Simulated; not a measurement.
**VAg$_{3}$O$_{4}$: density, localisation and related maps**

The calculation's input:

```
crystal:
  lattice:
    - [-2.5213160024, 2.5213160024, -4.9708398505]
    - [-5.0426320048, 0.0, 0.0]
    - [2.5213160024, 7.5639480072, 4.9708398505]
  atoms:
    - { symbol: V, position: [0.5, 0.0, 0.5] }
    - { symbol: V, position: [0.0, 0.0, 0.0] }
    - { symbol: Ag, position: [0.25, 0.5, 0.25] }
    - { symbol: Ag, position: [0.75, 0.5, 0.75] }
    - { symbol: Ag, position: [0.625, 0.75, 0.125] }
    - { symbol: Ag, position: [0.125, 0.75, 0.625] }
    - { symbol: Ag, position: [0.875, 0.25, 0.375] }
    - { symbol: Ag, position: [0.375, 0.25, 0.875] }
    - { symbol: O, position: [0.251087569, 0.0986477907, 0.0493238954] }
    - { symbol: O, position: [0.751087569, 0.0986477907, 0.5493238954] }
    - { symbol: O, position: [0.9484420586, 0.9013522093, 0.1502057322] }
    - { symbol: O, position: [0.4484420586, 0.9013522093, 0.6502057322] }
    - { symbol: O, position: [0.5515579414, 0.6995885357, 0.3497942678] }
    - { symbol: O, position: [0.0515579414, 0.6995885357, 0.8497942678] }
    - { symbol: O, position: [0.248912431, 0.3004114643, 0.4506761046] }
    - { symbol: O, position: [0.748912431, 0.3004114643, 0.9506761046] }
basis:
  ecutwfc: 420
kpoints:
  mp_grid: { grid: [6, 7, 4] }
hamiltonian:
  xc: pbe
  hubbard: { sites: [{ species: V, l: d, u_eff: 3.25 }] }
scf:
  occupations: { method: gaussian, width: 0.05 }
output:
  forces: true
  stress: true
  eigenvalues: true
  write_density: true
  write_potential: true
  elf: true
  volumetric_format: npy
```

Run with:

```sh
dft run input.yaml --threads 2 --pin off --max-ram 5120MiB --backend cpu --events-out ev --progress --plain --runs-dir out
```

Space group I-42m; computed without spin polarisation; Hubbard U of 3.25 eV on V d only.

Theory: DFT PBE+U, scalar-relativistic, plane waves, PAW.

In a PAW calculation such maps are meaningful between the atoms, not at the nuclei.

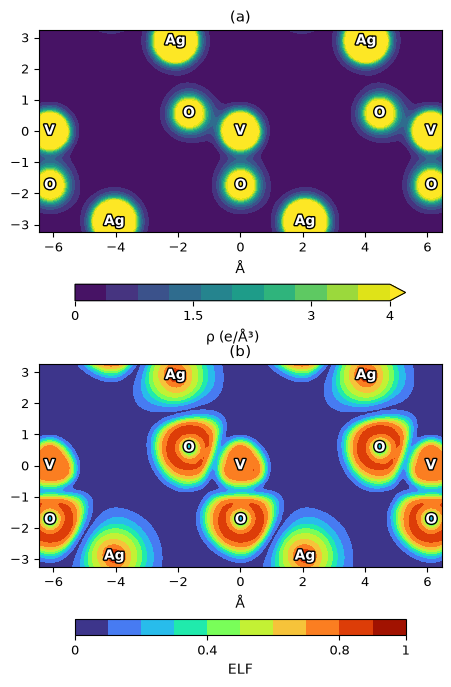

Figure 1. (a) valence charge density (pseudo); (b) ELF on the (111) plane of the calculation cell.

### Interpret the plot.

- Atoms in the plane: V, Ag and O.
- V–O (1.74 Å): ρ at the midpoint is about 1.3 e/Å³; the ELF peaks at about 0.80 in the valence shell of O, 0.5 Å from its nucleus, and is about 0.30 at the midpoint (no localised pair shows between them).
- Ag–O (2.37 Å): the density is about 0.34 e/Å³ at the midpoint; the ELF peaks at about 0.85 in the valence shell of O, 0.6 Å from its nucleus, and drops to about 0.10 between the two atoms: no localised pair shows between them.
- Between the atoms the lowest density in this plane is 0.01 e/Å³.
- The features right at V and Ag lie inside the PAW spheres, where the map follows smoothed inner orbitals and isn't to be read closely.

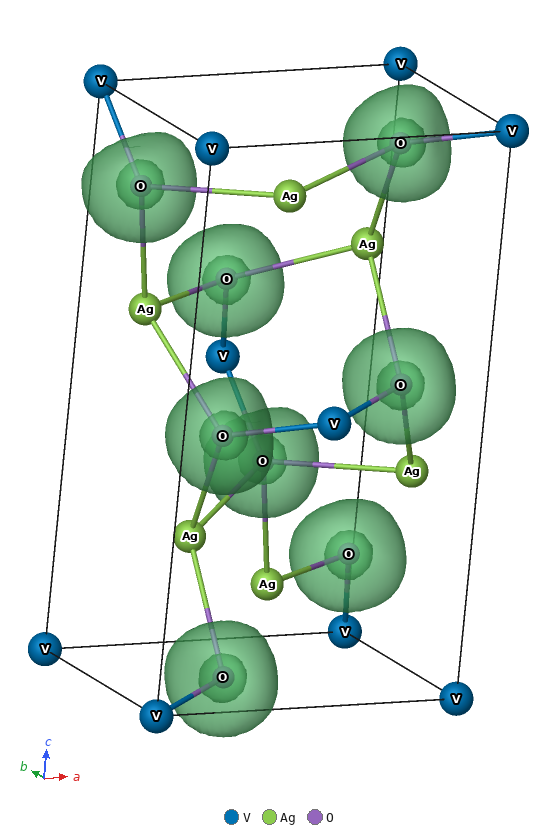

Figure 2. Isosurface of the ELF at 0.7 (green), seen slightly off an axis. Core shells and regions of very low density are left out. Sticks mark near contacts.

### Where are the electrons localised?

At this value the surface marks out eight regions wrapped around O (the valence shell of each), counted in one cell of 16 atoms. Any copies at cell faces, edges or corners count once. Along the contacts the grid gives the following. Ag–O (2.35 Å): the ELF peaks at about 0.85 in the valence shell of O, 0.6 Å from its nucleus, and drops to about 0.10 between the two atoms; no shared electron pair shows on this line.

### Does the calculation give a band gap?

It is gapped, with a Kohn–Sham gap of 0.56 eV on the k-point mesh, an upper bound to the gap of this method.

Timing: the PBE+U single point behind this (16 atoms in its input) took 3.3 min of wall time on 2 threads of AMD EPYC 7B13 (Zen 3), with a peak memory of 2.7 GiB. The host was shared, so the time is rough. The program was a development build.
